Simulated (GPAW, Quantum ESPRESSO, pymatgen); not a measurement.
# KCl (Sylvite): is the PBE cell converged?, part 2 of 2

A determination of KCl (Sylvite) (American Mineralogist 89 204 2004; from the Crystallography Open Database) has the symmetry Fm-3m by its coordinates and, in the standard setting, a = 6.2879 Å, at 298.15 K. Of 2 other database entries left by a screen for date, conditions and known doubts (one for each paper, copies merged, outliers from papers on other subjects dropped), 2 agree within 0.3 % on the edges; their volumes differ by -0.4 to +0.2 %. The calculations give a static lattice, without the thermal and zero-point expansion that the measured cell holds, so a cell somewhat smaller than measured can be the better one. The base settings aren't converged: a higher cutoff moves the PBE volume by +3.7 %. Before PBE is judged against this, how far do numerical settings and the program move its result?

Plane-wave DFT relaxations.

So far. Step 5 (PBE, cutoff 408 eV): PBE, cutoff 408 eV: volume error -5.7 %, against +0.7 % for PBE; the edges move by 2.14 % at most.

### 6. PBE, k-mesh 9×9×9

Level of this step: DFT, PBE, plane waves, GBRV 1.5 ultrasoft potentials, scalar-relativistic, no spin, cell and ions relaxed at zero pressure, no thermal or zero-point expansion (Quantum ESPRESSO).

This run takes the base input with another k-mesh, to see whether the cell has converged in Brillouin-zone sampling.

Contents of pw.in:

```
&control
  calculation = 'vc-relax'
  pseudo_dir = './'
  outdir = './tmp'
  disk_io = 'none'
  tstress = .true.
  tprnfor = .true.
  forc_conv_thr = 3.89e-04
  etot_conv_thr = 1.0e-4
  nstep = 60
/
&system
  ibrav = 0
  nat = 2
  ntyp = 2
  ecutwfc = 40
  ecutrho = 240
  occupations = 'smearing'
  smearing = 'fd'
  degauss = 0.00367
/
&electrons
  conv_thr = 1.0e-08
  mixing_beta = 0.4
  electron_maxstep = 120
/
&ions
/
&cell
  press_conv_thr = 0.15
/
ATOMIC_SPECIES
  K 39.098 k_pbe_v1.4.uspp.F.UPF
  Cl 35.450 cl_pbe_v1.4.uspp.F.UPF
CELL_PARAMETERS angstrom
  0.00000000 3.14395000 3.14395000
  3.14395000 0.00000000 3.14395000
  3.14395000 3.14395000 0.00000000
ATOMIC_POSITIONS crystal
  K 0.00000000 0.00000000 0.00000000
  Cl 0.50000000 0.50000000 0.50000000
K_POINTS automatic
  9 9 9 0 0 0
```

Command:

```console
$ OMP_NUM_THREADS=1 mpirun -n 4 pw.x -nk 4 -in pw.in > pw.x.log
```

The program printed:

```text
[banner, memory and clock lines left out]
Program PWSCF v.7.5 starts

          URL

     Message from routine setup:
     using ibrav=0 with symmetry is DISCOURAGED, use correct ibrav instead

     G-vector sticks info

     bravais-lattice index     =            0
     lattice parameter (alat)  =       8.4021  a.u.
     unit-cell volume          =     419.4242 (a.u.)^3
     number of atoms/cell      =            2
[...]
Computing stress (Cartesian axis) and pressure

     negative rho (up, down):  1.457E-02 0.000E+00
          total   stress  (Ry/bohr**3)                   (kbar)     P=        0.24
[...]
-0.00000000   0.00000163   0.00000000           -0.00        0.24        0.00
   0.00000000   0.00000000   0.00000163            0.00        0.00        0.24

     Message from routine punch:
     Nothing written, as per user request (disk_io='none')

     [... timings left out ...]
[key lines of the parts left out:]
!    total energy              =     -90.56882153 Ry
the Fermi energy is     2.2636 ev
convergence has been achieved in  16 iterations
```

It took 27 s on 4 MPI ranks of Arm Neoverse V2, shared host; peak memory 0.34 GiB.

Conventional cell: a = 6.3017 Å (+0.22 %); volume 31.282 Å³ an atom.

PBE, k-mesh 9×9×9: volume error +0.7 %, against +0.7 % for PBE; the edges move by 0.00 % at most.

### 7. PBE (GPAW)

PBE is run once more in GPAW, as an independent check.

An ASE script drives it: GPAW 26.7.0, plane waves to 700 eV, k-mesh 7×7×7, Fermi–Dirac 0.05 eV, symmetry fixed, BFGS on atoms and cell to 0.01 eV/Å.

Command:

```console
$ OMP_NUM_THREADS=1 mpirun -n 4 gpaw python run.py > run.log
```

The program printed:

```text
Step     Time          Energy          fmax
BFGS:    0 --:--:--       -6.972285        0.149634
BFGS:    1 --:--:--       -6.973236        0.137726
BFGS:    2 --:--:--       -6.978872        0.007616
converged: True
cell: [ 4.50633  4.50633  4.50633 60.      60.      60.     ]
pressure (GPa): 0.038
```

Conventional cell: a = 6.3729 Å (+1.35 %); volume 32.354 Å³ an atom.

PBE (GPAW): volume error +4.1 %, against +0.7 % for PBE; the edges move by 1.13 % at most; the base run's own cutoff isn't converged, which accounts for much of it.

### 8. PBE (QE, PseudoDojo)

Quantum ESPRESSO runs PBE again with another set of potentials, PseudoDojo 0.4.1 norm-conserving, and a cutoff of 1143 eV that wasn't tested.

pw.in: that of step 6 with these lines changed.

```diff
@@ -15,4 +15,4 @@
   ntyp = 2
-  ecutwfc = 40
-  ecutrho = 240
+  ecutwfc = 84
+  ecutrho = 336
   occupations = 'smearing'
@@ -32,4 +32,4 @@
 ATOMIC_SPECIES
-  K 39.098 k_pbe_v1.4.uspp.F.UPF
-  Cl 35.450 cl_pbe_v1.4.uspp.F.UPF
+  K 39.098 K.upf
+  Cl 35.450 Cl.upf
 CELL_PARAMETERS angstrom
@@ -42,2 +42,2 @@
 K_POINTS automatic
-  9 9 9 0 0 0
+  7 7 7 0 0 0
```

Command:

```console
$ OMP_NUM_THREADS=1 mpirun -n 4 pw.x -nk 4 -in pw.in > pw.x.log
```

The program printed:

```text
[banner, memory and clock lines left out]
Program PWSCF v.7.5 starts

          URL

     Message from routine setup:
     using ibrav=0 with symmetry is DISCOURAGED, use correct ibrav instead

     G-vector sticks info

     bravais-lattice index     =            0
     lattice parameter (alat)  =       8.4021  a.u.
     unit-cell volume          =     419.4242 (a.u.)^3
     number of atoms/cell      =            2
[...]
Total force =     0.000000     Total SCF correction =     0.000000

     Computing stress (Cartesian axis) and pressure

          total   stress  (Ry/bohr**3)                   (kbar)     P=        0.02
[...]
0.00000000   0.00000015   0.00000000            0.00        0.02        0.00
   0.00000000   0.00000000   0.00000015            0.00        0.00        0.02

     Message from routine punch:
     Nothing written, as per user request (disk_io='none')

     [... timings left out ...]
[key lines of the parts left out:]
!    total energy              =     -93.19732236 Ry
the Fermi energy is     1.9272 ev
convergence has been achieved in  11 iterations
```

It took 35 s on 4 MPI ranks; peak memory 0.32 GiB.

Conventional cell: a = 6.3798 Å (+1.46 %); volume 32.459 Å³ an atom.

PBE (QE, PseudoDojo): volume error +4.4 %, against +0.7 % for PBE; the edges move by 1.24 % at most; the base run's own cutoff isn't converged, which accounts for much of it.

### 9. All runs together

```csv
run,Δa (%),ΔV (%),wall time
PBE,+0.22,+0.7,19 s
"PBE, k-mesh 4×4×4",+0.22,+0.7,13 s
"PBE, cutoff 735 eV",+1.44,+4.4,39 s
"PBE, cutoff 408 eV",-1.93,-5.7,13 s
"PBE, k-mesh 9×9×9",+0.22,+0.7,27 s
PBE (GPAW),+1.35,+4.1,—
"PBE (QE, PseudoDojo)",+1.46,+4.4,35 s
```

Quantum ESPRESSO times are on 4 MPI ranks of Arm Neoverse V2, shared host.

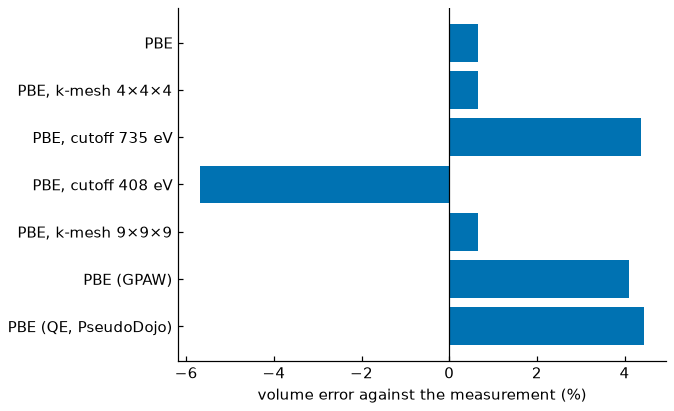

Volume error of each run; bars to the left are cells smaller than measured.

### 10. Outcome

```yaml
measured_volume: 31.076 Å³ an atom
pbe_base_settings: 31.279 Å³ an atom (+0.7 %)
range_over_the_runs_of_the_table: -5.7 to +4.4 %
```

What this shows: Among the runs of the table, settings and programs move the PBE volume by 6.3 points at most (PBE, cutoff 408 eV) and single edges by 2.15 %, against a volume error of +0.7 % in the base run. A denser mesh and a higher cutoff move no edge by more than 1.22 %, so the base run isn't converged beyond that, and a plateau wasn't shown. The change in volume isn't small beside the error itself, so the nearness to experiment shouldn't be read finely. Across programs and their potentials the volume differs by +3.5 points (PBE (GPAW)) and +3.8 points (PBE (QE, PseudoDojo)); against the run at the higher cutoff the differences are -0.3 and +0.1 points. For PBE (GPAW), the base run's own cutoff isn't converged, which accounts for much of it. For PBE (QE, PseudoDojo), the base run's own cutoff isn't converged, which accounts for much of it. Thermal and zero-point motion add to the measured volume, from a few tenths of a percent in stiff or open networks to a few percent in soft salts, soft metals and crystals of the lightest elements. A static lattice lacks it, so the fair target lies below the measured volume, by an amount that wasn't calculated. The other entries differ from the reference by up to 0.4 % in volume. The series held 12 more runs that this account leaves out, of which 2 used unsound settings on purpose. Their results may lie outside the ranges given here.

[Logs are printed without paths, hosts, clocks, repeated set-up lines and the standing remarks that a program may print on its own settings, such as how far it seeks lower states.]

[Hosts, paths, dates, database ids (printed as entryN), source tags and the programs' standing remarks are cut or masked in the printed files.]

[Quantum ESPRESSO's closing line is left out.]
